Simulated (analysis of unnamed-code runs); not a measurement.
# A hopping polaron: electron on Mn in Rb₂MnF₅

In Rb₂MnF₅ (P4/mmm) one electron was added, which traps itself on a Mn atom with the lattice distorted round it. The picture follows the energy (PBEsol+U, 48 atoms) while all atoms move in a straight line from the structure with the electron on one atom to that with it on another, 4.2 Å away, keeping the lowest state found at each point.

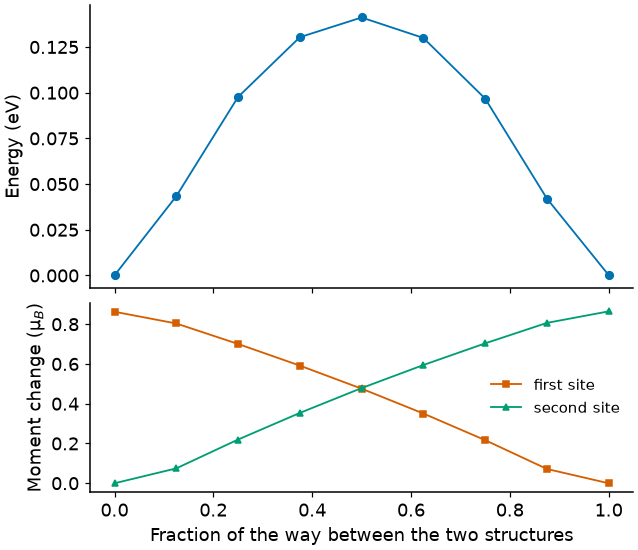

The energy rises to 0.14 eV halfway, and both ends are alike. At the start the electron sits on the first Mn atom, whose moment differs from that in the host by 0.86 μB; at the end it sits on the second. At the top both atoms share it (0.47 and 0.48 μB). The host's moments were all set parallel; with another order the hop can cost something else. The straight line between the structures isn't the lowest path, and only a few of its points were run, so this is a rough figure for the barrier. Both the trapping and the barrier depend on the U that was chosen. Whether Rb₂MnF₅ takes this structure at room conditions isn't tested here.

Values given without a source come from calculations.

Measured cost of this study's runs, whether or not they are used above (PBEsol+U, spin-polarised, Rb2MnF5, 48 atoms, k-mesh 1×1×1, cutoff 420 eV), all on 4 threads of AMD EPYC 9B45 (Zen 5), shared host:

| run | charge | runs | wall time |
| --- | --- | --- | --- |
| relaxation of atoms | 0 | 1 | 20 s |
| relaxation of atoms | -1 | 2 | 33 s each |
| SCF, from a saved state | -1 | 10 | 7.9 to 9.5 s each |
| SCF | -1 | 1 | 12 s |

Each time is that of one step. Some steps read the files of earlier runs, which need not all be listed here.
